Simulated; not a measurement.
# V_i (7-fold void) (+1) in a 64-atom cell of Li3VO4 (Pmn2_1)

One charge state (+1) of a self-interstitial in Li3VO4 (Pmn2_1), run in a cell of 64 host atoms with 1 V put in.

Main program and level: unnamed code; plane-wave PAW DFT, PBEsol; relaxation and single points of a defect supercell at fixed charge in a uniform background.

## (1) The starting structure

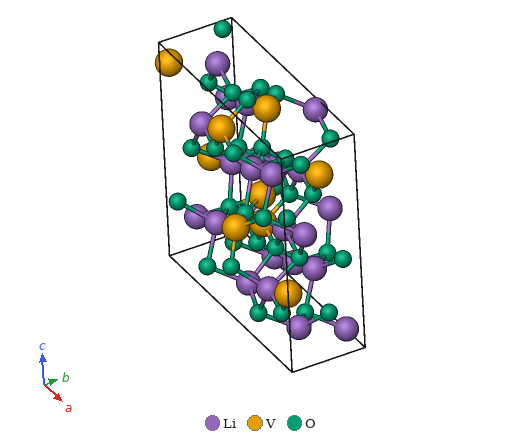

The cell as given, slightly off an axis (lithium purple, vanadium orange, oxygen teal). Bonds to atoms that aren't drawn are left out. Some periodic images of atoms are drawn too.

The cell holds 65 atoms: 24 Li, 9 V and 32 O. Its edges and angles: a = 9.648 Å, b = 9.648 Å, c = 9.648 Å, α = 98.7°, β = 111.7°, γ = 118.7°. It derives from Li3VO4 (space group Pmn2_1). Nearest the centre at fractional (0.656, 0.388, 0.268): V65 at 0.00 Å, O37 at 2.05 Å, Li4 at 2.06 Å, Li15 at 2.06 Å, O47 at 2.07 Å, O51 at 2.07 Å, Li23 at 2.08 Å, V28 at 2.27 Å. The cell carries charge +1.

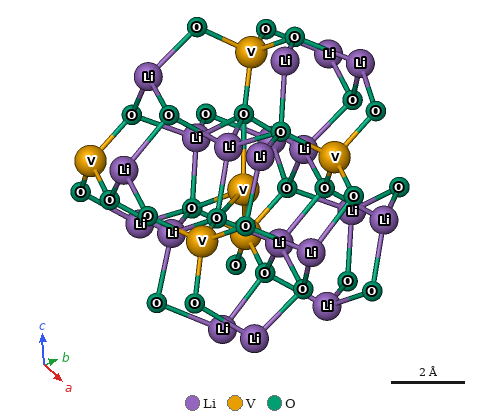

The atoms within 5 Å of the centre.

Known beforehand: the electronic dielectric constant, (3.25, 3.13, 3.33), and the static one, (6.65, 6.29, 7.70), from a response run on this crystal (DFPT, PBEsol) at that run's own cell.

The cell's shortest repeat is 9.6 Å.

The total moment is held at 2 μB.

## (2) Geometry, PBEsol

Each atom starts 0.05 Å or so off its site in a random direction: a symmetric start keeps its symmetry, and would miss off-centre moves and Jahn–Teller distortions. Forces are taken at one point at (¼, ¼, ¼). The cell holds 1 electron fewer than the neutral one, with a uniform background that keeps it neutral on the whole. The moment is locked at 2 μB to get this spin state; other moments, where tried, are runs of their own.

qp1_M2.relax/input.yaml

```yaml
crystal:
  lattice:
    - [-6.28601216, 5.41796067, 4.92165736]
    - [6.28601216, -5.41796067, 4.92165736]
    - [6.28601216, 5.41796067, -4.92165736]
  atoms:
    - { symbol: Li, position: [0.33914451, 0.12883353, 0.45779915] }
    - { symbol: Li, position: [0.33914451, 0.62883353, 0.95779915] }
    - { symbol: Li, position: [0.83914451, 0.12883353, 0.95779915] }
    - { symbol: Li, position: [0.83914451, 0.62883353, 0.45779915] }
    - { symbol: Li, position: [0.42103438, 0.38134536, 0.29220085] }
    - { symbol: Li, position: [0.42103438, 0.88134536, 0.79220085] }
    - { symbol: Li, position: [0.92103438, 0.38134536, 0.79220085] }
    - { symbol: Li, position: [0.92103438, 0.88134536, 0.29220085] }
    - { symbol: Li, position: [0.42103438, 0.12883353, 0.03968902] }
    - { symbol: Li, position: [0.42103438, 0.62883353, 0.53968902] }
    - { symbol: Li, position: [0.92103438, 0.12883353, 0.53968902] }
    - { symbol: Li, position: [0.92103438, 0.62883353, 0.03968902] }
    - { symbol: Li, position: [0.33914451, 0.38134536, 0.71031098] }
    - { symbol: Li, position: [0.33914451, 0.88134536, 0.21031098] }
    - { symbol: Li, position: [0.83914451, 0.38134536, 0.21031098] }
    - { symbol: Li, position: [0.83914451, 0.88134536, 0.71031098] }
    - { symbol: Li, position: [0.08861835, 0.25533765, 0.33328069] }
    - { symbol: Li, position: [0.08861835, 0.75533765, 0.83328069] }
    - { symbol: Li, position: [0.58861835, 0.25533765, 0.83328069] }
    - { symbol: Li, position: [0.58861835, 0.75533765, 0.33328069] }
    - { symbol: Li, position: [0.17205696, 0.25533765, 0.91671931] }
    - { symbol: Li, position: [0.17205696, 0.75533765, 0.41671931] }
    - { symbol: Li, position: [0.67205696, 0.25533765, 0.41671931] }
    - { symbol: Li, position: [0.67205696, 0.75533765, 0.91671931] }
    - { symbol: V, position: [0.08546854, 0.00052658, 0.08494196] }
    - { symbol: V, position: [0.08546854, 0.50052658, 0.58494196] }
    - { symbol: V, position: [0.58546854, 0.00052658, 0.58494196] }
    - { symbol: V, position: [0.58546854, 0.50052658, 0.08494196] }
    - { symbol: V, position: [0.16558462, 0.00052658, 0.66505804] }
    - { symbol: V, position: [0.16558462, 0.50052658, 0.16505804] }
    - { symbol: V, position: [0.66558462, 0.00052658, 0.16505804] }
    - { symbol: V, position: [0.66558462, 0.50052658, 0.66505804] }
    - { symbol: O, position: [0.21519257, 0.1676592, 0.27234663] }
    - { symbol: O, position: [0.21519257, 0.6676592, 0.77234663] }
    - { symbol: O, position: [0.71519257, 0.1676592, 0.77234663] }
    - { symbol: O, position: [0.71519257, 0.6676592, 0.27234663] }
    - { symbol: O, position: [0.41314872, 0.32682811, 0.08632061] }
    - { symbol: O, position: [0.41314872, 0.82682811, 0.58632061] }
    - { symbol: O, position: [0.91314872, 0.32682811, 0.58632061] }
    - { symbol: O, position: [0.91314872, 0.82682811, 0.08632061] }
    - { symbol: O, position: [0.21519257, 0.44284594, 0.54753337] }
    - { symbol: O, position: [0.21519257, 0.94284594, 0.04753337] }
    - { symbol: O, position: [0.71519257, 0.44284594, 0.04753337] }
    - { symbol: O, position: [0.71519257, 0.94284594, 0.54753337] }
    - { symbol: O, position: [0.14531257, 0.44284594, 0.97765337] }
    - { symbol: O, position: [0.14531257, 0.94284594, 0.47765337] }
    - { symbol: O, position: [0.64531257, 0.44284594, 0.47765337] }
    - { symbol: O, position: [0.64531257, 0.94284594, 0.97765337] }
    - { symbol: O, position: [0.14531257, 0.1676592, 0.70246663] }
    - { symbol: O, position: [0.14531257, 0.6676592, 0.20246663] }
    - { symbol: O, position: [0.64531257, 0.1676592, 0.20246663] }
    - { symbol: O, position: [0.64531257, 0.6676592, 0.70246663] }
    - { symbol: O, position: [0.37002561, 0.05452162, 0.81550399] }
    - { symbol: O, position: [0.37002561, 0.55452162, 0.31550399] }
    - { symbol: O, position: [0.87002561, 0.05452162, 0.31550399] }
    - { symbol: O, position: [0.87002561, 0.55452162, 0.81550399] }
    - { symbol: O, position: [0.48901763, 0.05452162, 0.43449601] }
    - { symbol: O, position: [0.48901763, 0.55452162, 0.93449601] }
    - { symbol: O, position: [0.98901763, 0.05452162, 0.93449601] }
    - { symbol: O, position: [0.98901763, 0.55452162, 0.43449601] }
    - { symbol: O, position: [0.49050749, 0.32682811, 0.66367939] }
    - { symbol: O, position: [0.49050749, 0.82682811, 0.16367939] }
    - { symbol: O, position: [0.99050749, 0.32682811, 0.16367939] }
    - { symbol: O, position: [0.99050749, 0.82682811, 0.66367939] }
  supercell: [1, 1, 1]
  defects:
    - { interstitial: { symbol: V, position: [0.655866, 0.388351, 0.267515] } }
total_charge: 1
basis:
  ecutwfc: 420
  xc_grid: 2
hamiltonian:
  xc: pbesol
kpoints:
  mp_grid: { grid: [1, 1, 1], shift: [0.25, 0.25, 0.25] }
magnetization:
  spin_polarized: true
  initial_magnetization: 2
  spin_locking: { lock_magnetization: hard }
scf:
  occupations: { method: fixed }
  max_iter: 80
output:
  forces: true
  charged_corrections: { epsilon: [3.25, 3.13, 3.33], static_epsilon: [6.65, 6.29, 7.7] }
relax:
  f_tol: 0.02
  max_steps: 80
  random_displacement: { amplitude: 0.05, seed: 4104 }
checkpoint:
  write: "../qp1_M2.relax.run"
  compress: false
  write_wavefunctions: true
  write_every: 100000
```

Started as:

```
dft run input.yaml --threads 4 --pin off --max-ram 7536MiB --backend cpu --events-out ev --progress --plain --runs-dir out
```

Numbers of over 12 decimals in the logs are rounded to 6 here.

Log:

```text
[... repeated set-up lines and file paths are left out, and long positions are rounded to six places ...]
Engine: dft, aarch64-unknown-linux-gnu
Pseudopotentials: kind: paw
Pseudopotential: Li, paw, valence charge 3, recommended cutoff 420 eV (normal), Li.paw
Pseudopotential: V, paw, valence charge 13, recommended cutoff 420 eV (normal), V.paw
Pseudopotential: O, paw, valence charge 6, recommended cutoff 420 eV (normal), O.paw
Functional definition: PBEsol
  exchange = pbesol_x
  correlation = pbesol_c
Crystal: 65 atoms, lattice volume = 670.475 Å³
Basis set: ecut = 420 eV, 13091 PW (Γ), exchange–correlation on 144×144×144 points (8 copies of the dense FFT grid, shifted against one another)
Bands: 256, of which v1, the nominal top of the filled ones, is band 190 counted from 1 (189 counted from 0)
Symmetry: 1 space group operations
k-points: 1
Non-local potential: Li, projectors of the file, l = 0: 3, l = 1: 2, l = 2: 1
Non-local potential: V, projectors of the file, l = 0: 3, l = 1: 2, l = 2: 3, l = 3: 1
Non-local potential: O, projectors of the file, l = 0: 2, l = 1: 2, l = 2: 1
PAW form: soft (Blöchl's): semilocal exchange-correlation on the pseudo side does not see the compensation charge
PAW frozen core: V, regenerated for the run's functional, and the local potential with it (the file was generated under x = pbe(κ = 0.804, μ = 0.219515), c = pbe(β = 0.066725))
PAW frozen core: O, regenerated for the run's functional, and the local potential with it (the file was generated under x = pbe(κ = 0.804, μ = 0.219515), c = pbe(β = 0.066725))
PAW one-centre angular grid: Li, 110 points (default); XC on 64 Gauss nodes
PAW one-centre angular grid: V, 590 points (default); XC on 64 Gauss nodes
PAW one-centre angular grid: O, 110 points (default); XC on 64 Gauss nodes
Initial density: superposition of atomic densities (chi_scale 0.1, normalization cell, long waves kept (reshape's long-wave potential 0.42 eV rms))
Starting moments: Σ|m| = 2 μB on 65 of 65 sites
Initial wavefunctions: pseudopotential atomic-orbital guess
Functional: x = pbesol(κ = 0.804, μ = 0.123457), c = pbesol(β = 0.046)
SCF iter   1: F=—  HF=-48902.502198 eV  |F-HF|=—  |Δ(HF+E_count)|=         —  Δρ=1.12e-1 (↑1.08e-1 ↓1.12e-1)  dr2=6.20e2  dr2_m=2.52e-1  M=2.000 μB ∫|m|=2.061 μB  β_m=0.30  ethr=3.10e-3  ⟨swp⟩=4.0  Hψ=1402  notcnv=0  defer=122
preconditioner: auto → Resta (q_TF=auto, 2.482 Å⁻¹)  ε∞=5.3  [insulator: Δε(μ)=0.029 eV  Ē_g=11.201 eV  n_scr=170 (ndim 8)  ℏωp=23.1 eV  f_vac=0.000  ε∞_Penn≈5.3]
spin=Collinear: Resta preconditioning applied to the charge; magnetization (m = ρ↑ − ρ↓) channel mixes plain (no charge-response kernel on spin).
SCF iter   2: F=—  HF=-48882.923505 eV  |F-HF|=—  |Δ(HF+E_count)|=    1.96e1  Δρ=7.43e-2 (↑7.43e-2 ↓6.76e-2)  dr2=2.06e2  dr2_m=1.44e0  M=2.000 μB ∫|m|=2.157 μB  β_m=0.25  ethr=3.10e-3  ⟨swp⟩=4.0  Hψ=1202  notcnv=0  defer=123
SCF iter   3: F=—  HF=-48863.056840 eV  |F-HF|=—  |Δ(HF+E_count)|=    1.99e1  Δρ=4.94e-2 (↑4.94e-2 ↓4.12e-2)  dr2=6.76e1  dr2_m=1.30e0  M=2.000 μB ∫|m|=2.160 μB  β_m=0.28  ethr=3.10e-3  ⟨swp⟩=4.0  Hψ=916  notcnv=0  defer=126
SCF iter   4: F=—  HF=-48858.926013 eV  |F-HF|=—  |Δ(HF+E_count)|=    4.13e0  Δρ=2.75e-2 (↑2.75e-2 ↓2.69e-2)  dr2=1.37e1  dr2_m=1.58e0  M=2.000 μB ∫|m|=2.138 μB  β_m=0.32  ethr=3.10e-3  ⟨swp⟩=4.0  Hψ=1103  notcnv=0  defer=124
SCF iter   5: F=—  HF=-48857.656006 eV  |F-HF|=—  |Δ(HF+E_count)|=    1.27e0  Δρ=1.80e-2 (↑1.79e-2 ↓1.80e-2)  dr2=5.05e0  dr2_m=8.45e-1  M=2.000 μB ∫|m|=2.134 μB  β_m=0.45  ethr=3.10e-3  ⟨swp⟩=2.5  Hψ=848  notcnv=0  defer=127
SCF iter   6: F=—  HF=-48858.075382 eV  |F-HF|=—  |Δ(HF+E_count)|=   4.19e-1  Δρ=1.58e-2 (↑1.58e-2 ↓6.90e-3)  dr2=4.44e0  dr2_m=1.89e-1  M=2.000 μB ∫|m|=2.183 μB  β_m=0.46  ethr=1.33e-3  ⟨swp⟩=4.0  Hψ=1048  notcnv=0  defer=126
SCF iter   7: F=—  HF=-48857.697457 eV  |F-HF|=—  |Δ(HF+E_count)|=   3.78e-1  Δρ=6.19e-3 (↑6.19e-3 ↓4.03e-3)  dr2=7.82e-1  dr2_m=3.34e-2  M=2.000 μB ∫|m|=2.208 μB  β_m=0.54  ethr=1.17e-3  ⟨swp⟩=3.0  Hψ=678  notcnv=0  defer=125
SCF iter   8: F=—  HF=-48857.685475 eV  |F-HF|=—  |Δ(HF+E_count)|=   1.20e-2  Δρ=3.93e-3 (↑3.93e-3 ↓3.17e-3)  dr2=3.73e-1  dr2_m=1.39e-2  M=2.000 μB ∫|m|=2.228 μB  β_m=0.48  ethr=2.06e-4  ⟨swp⟩=3.0  Hψ=786  notcnv=0  defer=128
SCF iter   9: F=—  HF=-48857.668211 eV  |F-HF|=—  |Δ(HF+E_count)|=   1.73e-2  Δρ=1.94e-3 (↑1.94e-3 ↓1.53e-3)  dr2=6.19e-2  dr2_m=7.24e-3  M=2.000 μB ∫|m|=2.238 μB  β_m=0.58  ethr=9.81e-5  ⟨swp⟩=3.5  Hψ=788  notcnv=0  defer=128
SCF iter  10: F=—  HF=-48857.681712 eV  |F-HF|=—  |Δ(HF+E_count)|=   1.35e-2  Δρ=9.51e-4 (↑9.51e-4 ↓8.16e-4)  dr2=1.90e-2  dr2_m=1.02e-3  M=2.000 μB ∫|m|=2.265 μB  β_m=0.53  ethr=1.63e-5  ⟨swp⟩=3.5  Hψ=742  notcnv=0  defer=128
SCF iter  11: F=—  HF=-48857.681956 eV  |F-HF|=—  |Δ(HF+E_count)|=   2.45e-4  Δρ=4.11e-4 (↑3.74e-4 ↓4.11e-4)  dr2=3.47e-3  dr2_m=3.21e-4  M=2.000 μB ∫|m|=2.275 μB  β_m=0.54  ethr=4.99e-6  ⟨swp⟩=2.5  Hψ=775  notcnv=0  defer=128
SCF iter  12: F=—  HF=-48857.682056 eV  |F-HF|=—  |Δ(HF+E_count)|=   9.96e-5  Δρ=2.25e-4 (↑2.25e-4 ↓2.22e-4)  dr2=1.13e-3  dr2_m=7.77e-5  M=2.000 μB ∫|m|=2.282 μB  β_m=0.51  ethr=9.14e-7  ⟨swp⟩=2.5  Hψ=751  notcnv=0  defer=128
[...]
relax step  11: F+E_penalty+E_count = -48862.68734693 eV  Δ(F+E_penalty+E_count) = -1.510e-2 eV  max|allowed force component| = 1.302e-1 eV/Å  Δτ_max = 0.0422 Å  (16 SCF iters, accepted)
relax step  12: F+E_penalty+E_count = -48862.67667206 eV  Δ(F+E_penalty+E_count) = +1.067e-2 eV  max|allowed force component| = 4.050e-1 eV/Å  Δτ_max = 0.0546 Å  (10 SCF iters, dr2 threshold 1.42e-6 eV, rejected (line search))
relax step  13: F+E_penalty+E_count = -48862.69122366 eV  Δ(F+E_penalty+E_count) = -3.877e-3 eV  max|allowed force component| = 1.361e-1 eV/Å  Δτ_max = 0.0266 Å  (15 SCF iters, accepted)
relax step  14: F+E_penalty+E_count = -48862.68536739 eV  Δ(F+E_penalty+E_count) = +5.856e-3 eV  max|allowed force component| = 2.331e-1 eV/Å  Δτ_max = 0.0500 Å  (10 SCF iters, dr2 threshold 7.46e-6 eV, rejected (line search))
relax step  15: F+E_penalty+E_count = -48862.69407349 eV  Δ(F+E_penalty+E_count) = -2.850e-3 eV  max|allowed force component| = 2.221e-2 eV/Å  Δτ_max = 0.0172 Å  (13 SCF iters, accepted)
[...]
relax step  16: F+E_penalty+E_count = -48862.69419693 eV  Δ(F+E_penalty+E_count) = -1.234e-4 eV  max|allowed force component| = 9.278e-3 eV/Å  Δτ_max = 0.0024 Å  (8 SCF iters, accepted)
NSCF: frozen V_eff on 1 k-points
the band table was solved once a step of the walk had ended and its energy, with any forces and stress, was formed, with the checks that follow a solve (2064 applications of the Hamiltonian). They found nothing against the state; [...]
SCF converged after 8 iterations
Stability checked in part: among states of this total moment the steps that led to this state did not find it unstable. No probe was made; neither looks for a lower state of another moment (fixed_total_moment; see scf.lower_state_search)
Magnetization: 2.0000 μB (191.0000 up, 189.0000 down)
Absolute magnetization: 3.8512 μB (∫|ρ↑−ρ↓|, with the PAW one-centre terms)
Spin contamination: 0.8248 ħ² per cell (⟨S²⟩ above its minimum at these occupations)
Per-site moments (μB) at R_I (Å): [(0.000459325, 0.788355), (0.000301582, 0.794771), (5.1641270540408736e-5, 0.785931), [... 62 left out ...]
Free energy (F): -48862.694197 eV
Harris-Foulkes:  -48862.694197 eV  (|F-HF|=2.07e-9)
Internal energy: -48862.694197 eV  (E = F + TS)
E sigma→0 (E₀):  -48862.694197 eV
Fermi energy:    6.959698 (↑ 6.742078, ↓ 6.959698) eV
--- Per-component energies (eV) ---
  E_band       = -5052.837101
  E_kinetic    = 9162.113435
  E_local      = -30576.017931  (includes V_loc(G=0)·N_el)
  E_nonlocal   = 322.613359
  E_hartree    = 12008.487821
  E_xc         = -3754.833157
  E_vxc        = -4809.684427  (∫ρ·V_xc dr)
  E_paw        = -15105.004975  (= ΣΔE_a)
  E_vpaw       = -3168.916866  (= ΣTr[D̂ρ^β])
  E_aug_tail   = 0.081246  (compensation charges beyond the density's cutoff)
  E_ewald      = -20922.610320
  E_core_change = 2.476325  (= ΣΔE_core)
  E_smearing   = -0.000000  (= −TS)
  E_closure    = 0.000000  (closes the sum)
  E_deformation_potential = 15.571745  (in the stress; not in F)
  Σ components = -48862.694197   (vs F -48862.694197, Δ=0.00e0)
--- Forces (eV/Å), atoms counted from 1 ---
  atom   1  Li    -0.00076792     0.00113262    -0.00014115
  atom   2  Li     0.00032828     0.00117505    -0.00024594
  [... 1 atom left out ...]
  atom   4  Li    -0.00051492    -0.00039206     0.00358804
  atom   5  Li     0.00190057     0.00039594     0.00138810
  [... 3 atoms left out ...]
  atom   9  Li    -0.00134339     0.00022881     0.00049063
  [... 5 atoms left out ...]
  atom  15  Li     0.00046313     0.00015740     0.00423170
  [... 7 atoms left out ...]
  atom  23  Li     0.00030342    -0.00068740    -0.00078205
  [... 4 atoms left out ...]
  atom  28  V      0.00808720     0.00805265     0.00064953
  [... 8 atoms left out ...]
  atom  37  O     -0.00128927    -0.00140461     0.00014953
  [... 9 atoms left out ...]
  atom  47  O      0.00292099     0.00117723    -0.00226151
  [... 3 atoms left out ...]
  atom  51  O      0.00017045    -0.00079923    -0.00101200
  [... 13 atoms left out ...]
  atom  65  V     -0.00408117     0.00419235     0.00447242
  max |Σ_I F_I| component: 2.06e-5 eV/Å
--- Charged-cell corrections in eV (Makov–Payne, q = +1.000 e, ε = [6.650, 6.290, 7.700]) ---
  F (periodic)     = -48862.694197  (uncorrected; the corrections below are reported, never added to it)
  E_corr1          = +0.345639  (monopole, q²α_M/2ε̄L, of the cell on which ε is isotropic)
  F Makov-Payne    = -48862.348558  (F + E_corr1; no measured alignment; for a localised charge, not one spread in a band: unchecked)
  no potential alignment in this run, which stands beside a crystal: run the host's input off dft write-host-input, and read the two finished runs by dft place-levels (neither reads a slab, a wire or a sheet, whose cell leaves a vacuum)
--- Band table (eV) ---
  k-point 0 ↑: bands = ["-59.4066", "-59.3921", "-59.3916", "-59.3433", [... 248 left out ...] "13.9564", "13.9865", "14.0618", "14.1810"]
  k-point 0 ↓: bands = ["-59.3912", "-59.3911", "-59.3484", "-59.3285", [... 248 left out ...] "13.9641", "14.0032", "14.0822", "14.1820"]
--- Relaxed structure (16 steps of the walk, 13 accepted, 0 SCFs on fresh bases) ---
  F+E_penalty+E_count = -48862.69419693 eV   max|allowed force component| = 9.278e-3 eV/Å
  atoms:
    - { symbol: Li, position: [0.327334, 0.117025, 0.457171] }
    - { symbol: Li, position: [0.337021, 0.634857, 0.948550] }
    [... 1 atom left out ...]
    - { symbol: Li, position: [0.920332, 0.712490, 0.473897] }
    - { symbol: Li, position: [0.398430, 0.366107, 0.287187] }
    [... 3 atoms left out ...]
    - { symbol: Li, position: [0.397511, 0.111016, 0.030726] }
    [... 5 atoms left out ...]
    - { symbol: Li, position: [0.921920, 0.449466, 0.205115] }
    [... 7 atoms left out ...]
    - { symbol: Li, position: [0.658231, 0.222471, 0.434602] }
    [... 4 atoms left out ...]
    - { symbol: V, position: [0.588296, 0.526979, 0.077026] }
    [... 8 atoms left out ...]
    - { symbol: O, position: [0.430874, 0.332311, 0.100321] }
    [... 9 atoms left out ...]
    - { symbol: O, position: [0.640798, 0.421560, 0.457265] }
    [... 3 atoms left out ...]
    - { symbol: O, position: [0.637235, 0.178126, 0.216150] }
    [... 13 atoms left out ...]
    - { symbol: V, position: [0.680707, 0.405596, 0.267376] }
```

Elapsed: 5.3 min, on 4 threads of Arm Neoverse V2, shared host; peak memory 2.2 GiB; 20 min of CPU time.

Step by step:

| step | energy less that of the first step (eV) | largest force component (eV/Å) |
| --- | --- | --- |
| 1 | 0.0000 | 7.6424 |
| 2 | -3.1575 | 3.6323 |
| 3 | -4.6380 | 0.7919 |
| 4 | -4.7156 | 0.6541 |
| 5 | -4.8214 | 0.2906 |
| 6 | -4.8434 | 0.3655 |
| 7 | -4.8941 | 0.9367 |
| 8 | -4.9346 | 0.7088 |
| 9 | -4.9901 | 0.2051 |
| 10 | -4.8240 | 0.7931 |
| 11 | -5.0052 | 0.1302 |
| 12 | -4.9945 | 0.4050 |
| 13 | -5.0091 | 0.1361 |
| 14 | -5.0032 | 0.2331 |
| 15 | -5.0119 | 0.0222 |
| 16 | -5.0121 | 0.0093 |

Relaxation steps 10, 12, 14 were tried and not accepted.

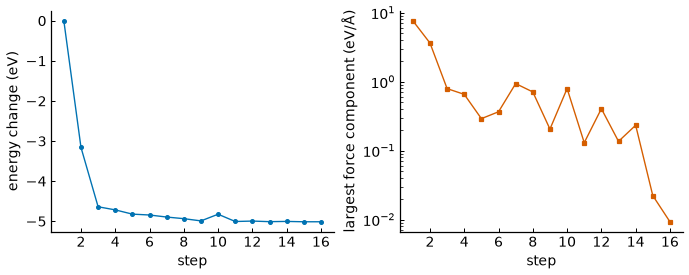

Energy and largest force along the relaxation.

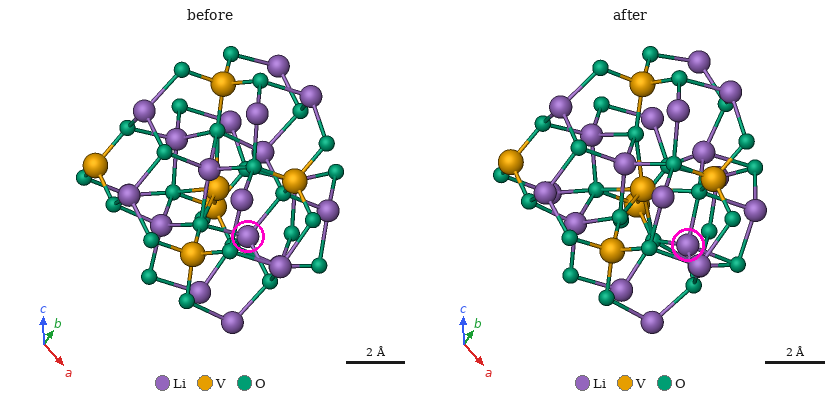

Before and after: the atoms that start within 5 Å of the centre. Li15, which moves most, is ringed if it is among them.

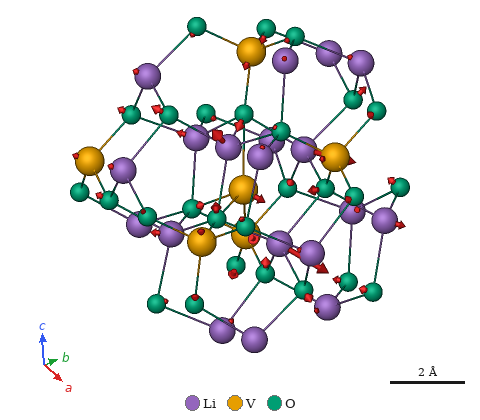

Displacements in the relaxation from the typed sites near the centre, exaggerated, the mean shift taken out; the longest in the cell stands for 0.79 Å.

The atoms that moved most (Å, from the sites as typed, ahead of the random displacement, the mean shift of all atoms taken out):

```
atom      dx      dy      dz  length
Li15  -0.126   0.053   0.774   0.786
 Li4   0.116   0.075   0.738   0.751
Li23  -0.008   0.202  -0.312   0.371
 V28   0.098  -0.169   0.189   0.272
 O47  -0.234  -0.018  -0.021   0.236
 O57  -0.004   0.018  -0.226   0.227
 O58  -0.044  -0.210   0.067   0.225
 V65  -0.049   0.042   0.214   0.223
```

The largest force component ends at 0.0093 eV/Å, within the tolerance of 0.02 eV/Å. The energy fell by 5.01 eV, counted from the randomly displaced start.

Neighbours of V65 at the end:

```
atom  distance (Å)
 O51         1.968
 O47         2.005
 O37         2.015
 O60         2.063
 O43         2.119
 O36         2.303
 V28         2.446
Li15         2.474
 Li4         2.516
```

(Continued in part 2 of 2.)

[Logs are printed without paths, hosts, clocks, repeated set-up lines and the standing remarks that a program may print on its own settings, such as how far it seeks lower states.]

[Hosts, paths, dates, database ids (printed as entryN), source tags and the programs' standing remarks are cut or masked in the printed files.]

[A defect's name tells the site on which it was built; relaxed atoms can leave that site.]

[For some hosts the program warned that the k-mesh of the response run may be too coarse for force constants and the static dielectric constant; such warnings are not shown here.]
